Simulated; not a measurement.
Single-point calculation, with input and output: H₂

H₂, computed with RKS B3LYP-D4/def2-TZVPP.

The geometry comes from this level: PBE0-D4/def2-TZVP.

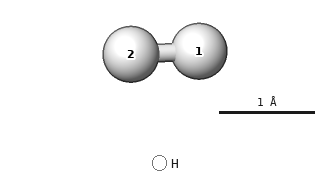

Fig. 1: The input geometry (ball-and-stick view, seen at an oblique angle; atoms are numbered from 1 in the order of the input).

The input:
```yaml
crystal:
  periodic: [false, false, false]
  atoms:
    - {symbol: H, position_ang: [-1.784734, -1.156484, 1.212220]}
    - {symbol: H, position_ang: [-1.755109, -1.577875, 0.597128]}
basis:
  gaussian: {orbitals: def2-TZVPP}
hamiltonian: {xc: {name: B3LYP}, dispersion: d4}
```

Launched with:
```bash
dft run in.yaml --threads 8 --pin off --events-out ev --progress --plain --max-ram 19148MiB
```

Output:
```
Functional definition: B3LYP
  name "B3LYP"
  cite "Stephens, Devlin, Chabalowski & Frisch, J. Phys. Chem. 98, 11623 (1994) doi:10.1021/j100096a001"
  cite "Becke, Phys. Rev. A 38, 3098 (1988) doi:10.1103/PhysRevA.38.3098"
  cite "Lee, Yang & Parr, Phys. Rev. B 37, 785 (1988) doi:10.1103/PhysRevB.37.785"
  cite "Vosko, Wilk & Nusair, Can. J. Phys. 58, 1200 (1980) doi:10.1139/p80-159"
  parameter a0 = 0.2
  parameter ax = 0.72
  parameter ac = 0.81
  exchange = (1 - a0 - ax)*slater_x + ax*b88_x + a0*exact_x
  correlation = (1 - ac)*vwn_rpa_c + ac*lyp_c
118 factors; their error is unknown
mean field evaluation 1: about -31.9472 eV, gradient 7.0e0 eV
mean field evaluation 2: about -32.1026 eV, gradient 1.5e0 eV
mean field evaluation 4: about -32.1107 eV, gradient 1.3e-2 eV
mean field evaluation 8: about -32.1092 eV, gradient 4.6e-5 eV
mean field -32.10922557 eV, -1.1799922754 hartree, gradient 4.6e-5 eV, S^2 0.000000; 0 other end points of the search recorded, 0 dependent functions left out
reference -32.10936768 eV, -1.1799974976 hartree; 1, 1 occupied and 27, 27 virtual orbitals, 118 factors
Total energy: -32.11251877 eV, -1.1801132983 hartree
```

Summary:

- outcome: converged
- total energy: −32.1125 eV
- mean-field energy: −32.1094 eV
- dispersion energy: −0.0032 eV
- SCF solution under orbital rotations: stable
- hardware: 8 threads of Arm Neoverse V1, 23 GiB of memory available, shared host
- peak memory: 0.53 GiB

Run time: the B3LYP-D4/def2-TZVPP run behind this (2 atoms in its input) took 0.1 s of wall time on 8 threads of Arm Neoverse V1. The machine was shared with other jobs. The program was a development build.
